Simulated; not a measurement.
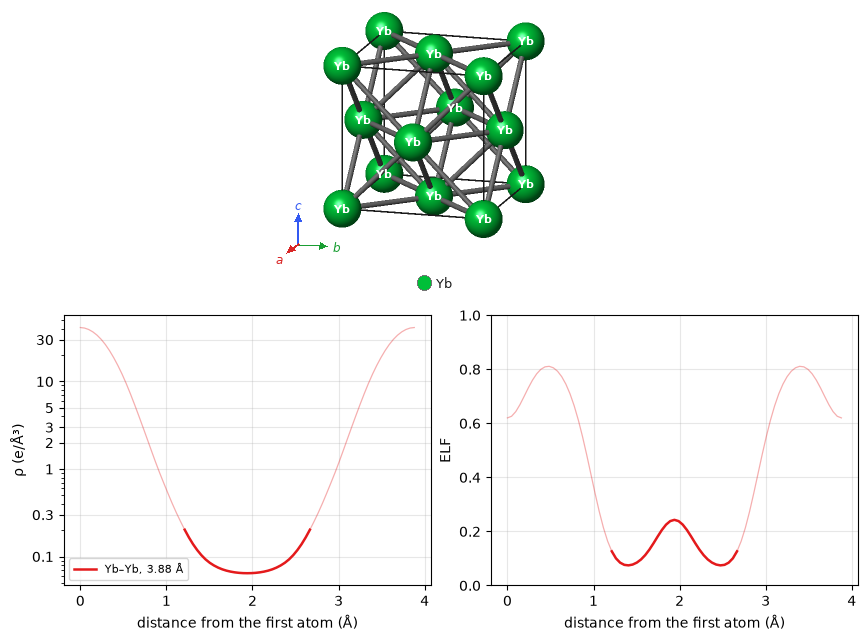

Figure. Yb. Valence charge density (pseudo) and electron localisation function along straight lines between neighbouring atoms. Thin, pale parts lie inside the atomic spheres. The structure is drawn too.

Space group Fm-3m; computed pressure about −3 GPa in this cell; no Hubbard U on the f states and no spin–orbit coupling.

Method: Kohn-Sham DFT of a periodic cell, PBEsol, built-in PAW.

Core electrons are frozen (PAW), and the valence fields are smoothed inside the atomic spheres.

Input

```
crystal:
  lattice:
    - [0.0, 2.7431, 2.7431]
    - [2.7431, 0.0, 2.7431]
    - [2.7431, 2.7431, 0.0]
  atoms:
    - { symbol: Yb, position: [0.0, 0.0, 0.0] }
hamiltonian:
  xc: pbesol
  pseudopotentials: { kind: paw }
kpoints:
  mp_grid: { grid: [8, 8, 8] }
scf:
  occupations: { method: fermi_dirac, width: 0.05 }
output:
  forces: true
  stress: true
  eigenvalues: true
  write_density: true
  write_potential: true
  elf: true
  volumetric_format: npy
```

Run with:

```sh
dft run input.yaml --threads 2 --pin off --max-ram 5632MiB --backend cpu --events-out ev --progress --plain --runs-dir out
```

Below, planes, directions and counts refer to the conventional cell (a = 5.49 Å, b = 5.49 Å, c = 5.49 Å, α = 90.00°, β = 90.00°, γ = 90.00°).

**What can be read from the curves?**

Yb–Yb (3.88 Å): ρ at the midpoint is about 0.06 e/Å³; the ELF is about 0.25 at the midpoint; no localised pair shows between them.

Timing: the PBEsol single point behind this took 1.1 s of wall time on 2 threads of Arm Neoverse V2, with a peak memory of 0.29 GiB. The host was shared with other jobs. The program was a development build.
